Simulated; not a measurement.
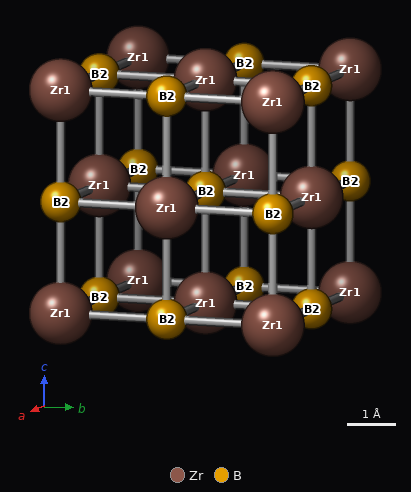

**Figure 1.** The structure (ball-and-stick view of the cell 4 times as large as that of the calculation, set on its symmetry axes, seen slightly off an axis; atoms are numbered from 1 in the order of the input).

**Run report: ZrB, single-point calculation**

- system: ZrB (2 atoms in the cell)
- method: DFT, r2SCAN, dispersion d3bjatm, plane waves, PAW, no spin polarisation

The structure derives from an entry of the Crystallography Open Database. Figures and captions count atoms from 1; the log counts them from 0 in places.

**Input file**
```yaml
crystal:
  lattice:
    - [0.0, 2.384334, 2.384334]
    - [2.384334, 0.0, 2.384334]
    - [2.384334, 2.384334, 0.0]
  atoms:
    - { symbol: Zr, position: [0.0, 0.0, 0.0] }
    - { symbol: B, position: [0.5, 0.5, 0.5] }
kpoints:
  mp_grid: { grid: [16, 16, 16] }
hamiltonian:
  xc: r2scan
  dispersion: d3bjatm
scf:
  occupations: { method: gaussian, width: 0.1 }
output:
  forces: true
  eigenvalues: true
  stress: true
```

Machine: 1 thread of an x86-64 CPU, shared host.

Launched with:
```bash
dft run input.yaml --threads 1 --pin off --max-ram 1331MiB --backend cpu --events-out ev --progress --plain --runs-dir out
```

**Output**
```
Engine: dft, x86_64-unknown-linux-gnu
Pseudopotentials: kind: paw
Pseudopotential: Zr, paw, valence charge 12, recommended cutoff 500 eV (meta_gga), Zr.paw
Pseudopotential: B, paw, valence charge 3, recommended cutoff 500 eV (meta_gga), B.paw
Functional definition: r2SCAN
  parameter k0 = 0.174
  parameter k1 = 0.065
  parameter a1 = 4.9479
  exchange = r2scan_x(k0 = k0, k1 = k1, a1 = a1)
  correlation = r2scan_c
Crystal: 2 atoms, lattice volume = 27.110 Å³
Basis set: ecut = 500 eV, 701 PW (Γ), exchange–correlation on 100×100×100 points (64 copies of the dense FFT grid, shifted against one another)
Bands: 12, of which v1, the nominal top of the filled ones, is band 8 counted from 1 (7 counted from 0)
Symmetry: 48 space group operations
Space group: Fm-3m (ITA 225), of the structure as read, at distance tolerance 3.0e-5 Å
k-points: 145 of 4096
Non-local potential: Zr, projectors of the file, l = 0: 3, l = 1: 2, l = 2: 2, l = 3: 2
Non-local potential: B, projectors of the file, l = 0: 2, l = 1: 2, l = 2: 1
PAW form: soft (Blöchl's): semilocal exchange-correlation on the pseudo side does not see the compensation charge
PAW frozen core: Zr, regenerated for the run's functional (the file was generated under x = pbe(κ = 0.804, μ = 0.2195149727645171), c = pbe(β = 0.06672455060314922))
PAW frozen core: B, regenerated for the run's functional (the file was generated under x = pbe(κ = 0.804, μ = 0.2195149727645171), c = pbe(β = 0.06672455060314922))
PAW one-centre angular grid: Zr, 590 points (default); XC on 160 Gauss nodes
PAW one-centre angular grid: B, 302 points (default); XC on 160 Gauss nodes
Initial density: superposition of atomic densities (neutral atoms: chi_scale 0, normalization atom), corrected by the library's trained network
Initial wavefunctions: pseudopotential atomic-orbital guess
Functional: x = r2scan, c = r2scan; τ floored in thin density (d = 2e-4 eV/Å³)
SCF iter   1: F=—  HF=-4352.622978 eV  |F-HF|=—  |Δ(HF+E_count)|=         —  Δρ=7.10e-3  dr2=1.42e-2  dr2_τ=9.44e-2  ethr=1.77e-3  ⟨swp⟩=5.0  Hψ=8976  notcnv=0
preconditioner: auto → none  [metal: Δε(μ)=0.003 eV  Ē_g=8.140 eV  σ=0.100 eV  W_gap=0.02  n_scr=8 (ndim 8)  ℏωp=18.9 eV  f_vac=0.000  D(μ)=1.16/eV (n_scr^D=14)  sad-step TF]
SCF iter   2: F=—  HF=-4352.666800 eV  |F-HF|=—  |Δ(HF+E_count)|=   4.38e-2  Δρ=4.81e-3  dr2=5.90e-3  dr2_τ=2.49e-4  ethr=9.49e-5  ⟨swp⟩=2.7  Hψ=4503  notcnv=0  defer=54
SCF iter   3: F=—  HF=-4352.666948 eV  |F-HF|=—  |Δ(HF+E_count)|=   1.48e-4  Δρ=1.70e-3  dr2=1.20e-3  dr2_τ=5.86e-5  ethr=3.94e-5  ⟨swp⟩=2.0  Hψ=3157  notcnv=0  defer=54
SCF iter   4: F=—  HF=-4352.666764 eV  |F-HF|=—  |Δ(HF+E_count)|=   1.84e-4  Δρ=2.73e-4  dr2=1.99e-5  dr2_τ=1.22e-6  ethr=8.02e-6  ⟨swp⟩=2.0  Hψ=2145  notcnv=0  defer=54
SCF iter   5: F=—  HF=-4352.666784 eV  |F-HF|=—  |Δ(HF+E_count)|=   1.95e-5  Δρ=9.99e-5  dr2=3.25e-6  dr2_τ=1.52e-7  ethr=1.32e-7  ⟨swp⟩=2.3  Hψ=2559  notcnv=0  defer=54
SCF iter   6: F=-4352.666785 eV  HF=-4352.666785 eV  |F-HF|=2.93e-9  |Δ(HF+E_count)|=   1.05e-6  Δρ=1.20e-5  dr2=3.60e-8  dr2_τ=2.15e-9  ethr=6.67e-10  ⟨swp⟩=5.5  Hψ=8749  notcnv=0
SCF 1 converged in 6 iterations: F = -4352.666785 eV  dr2 = 3.60e-8
  greatest PAW one-centre occupation: 0.989 electrons in one spin orbital (limit 2), on the Zr atom at site 0 (counted from 0), in its partial waves of l = 0
SCF converged after 6 iterations
Free energy (F): -4352.666785 eV
Harris-Foulkes:  -4352.666785 eV  (|F-HF|=2.93e-9)
Internal energy: -4352.660748 eV  (E = F + TS)
E sigma→0 (E₀):  -4352.663767 eV
Entropy (-TS):   -0.006037 eV (-3.018 meV/atom)
Fermi energy:    13.386118 eV
--- Per-component energies (eV) ---
  E_band       = -72.251563
  E_kinetic    = 383.130633
  E_local      = -595.998704  (includes V_loc(G=0)·N_el)
  E_nonlocal   = 91.389614
  E_hartree    = 186.241601
  E_xc         = -188.338891
  E_vxc        = -253.998418  (∫ρ·V_xc dr)
  E_paw        = -3051.001568  (= ΣΔE_a)
  E_vpaw       = -83.633769  (= ΣTr[D̂ρ^β])
  E_aug_tail   = 0.000007  (compensation charges beyond the density's cutoff)
  E_vtau       = 14.374129  (kinetic-family band-sum trace: ∫τ·v_τ [+ j·A + Jᵃ·Aᵃ] dr)
  E_ewald      = -1177.574814
  E_disp       = -0.325443  (pairwise vdW)
  E_core_change = -0.183184  (= ΣΔE_core)
  E_smearing   = -0.006037  (= −TS)
  E_closure    = 0.000000  (closes the sum)
  Σ components = -4352.666785   (vs F -4352.666785, Δ=0.00e0)
--- Forces (eV/Å), atoms counted from 1 ---
  atom   1  Zr    -0.00000000     0.00000000    -0.00000000
  atom   2  B      0.00000000    -0.00000000    -0.00000000
  max |Σ_I F_I| component: 4.77e-31 eV/Å
--- Stress (GPa, compression-positive) ---
       15.610027       0.000000      -0.000000
       -0.000000      15.610027      -0.000000
       -0.000000       0.000000      15.610027
  P = ⅓ Tr σ = 15.6100 GPa (156.100 kbar)
--- Band table (eV; the first three rows and the last of 145) ---
  k-point 0: bands = ["-35.3614", "-12.4452", "-12.4452", "-12.4452", "4.5918", "15.4828", "15.4828", "15.4828", "16.9739", "16.9739", "17.1926", "17.1926"]
  k-point 1: bands = ["-35.3579", "-12.4769", "-12.4481", "-12.4481", "4.6940", "15.1111", "15.4044", "15.4044", "16.1704", "16.1704", "17.3849", "18.2771"]
  k-point 2: bands = ["-35.3479", "-12.5660", "-12.4563", "-12.4563", "4.9919", "14.3197", "14.7645", "14.7645", "16.1037", "16.1037", "17.6976", "19.5820"]
  k-point 144: bands = ["-35.2371", "-12.9281", "-12.9281", "-12.7229", "7.4539", "12.2793", "12.2793", "12.3935", "18.5497", "18.5497", "20.1606", "21.4094"]
```

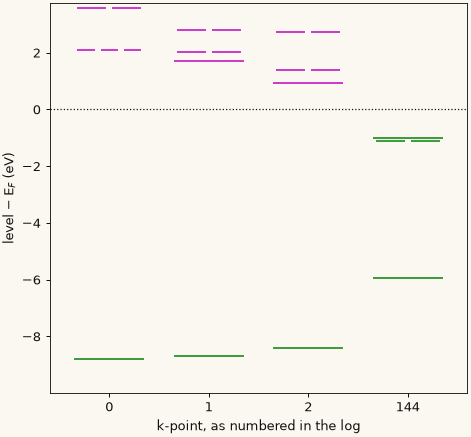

**Figure 2.** Kohn–Sham levels near the Fermi level (dotted) at the few k-points that the log prints; levels within 0.02 eV of each other stand side by side. The system is metallic on the full mesh.

**Key numbers**

- outcome: converged
- space group (tolerance 0.01 Å): Fm-3m (225)
- electrons treated: 15
- free energy: −4352.6668 eV
- Fermi energy: 13.386 eV
- gap on the k-point mesh: none (metallic)
- pressure: 15.61 GPa
- largest force (length of the vector): under 0.001 eV/Å
- wall time: 15 s
- peak memory: 0.43 GiB

**Notes**

Settings chosen away from the usual ones: hamiltonian.xc set to r2scan (from lda); hamiltonian.dispersion set to d3bjatm; basis.ecutwfc removed. The cell is under a pressure of 15.6 GPa at this level, so it is not at its equilibrium volume.
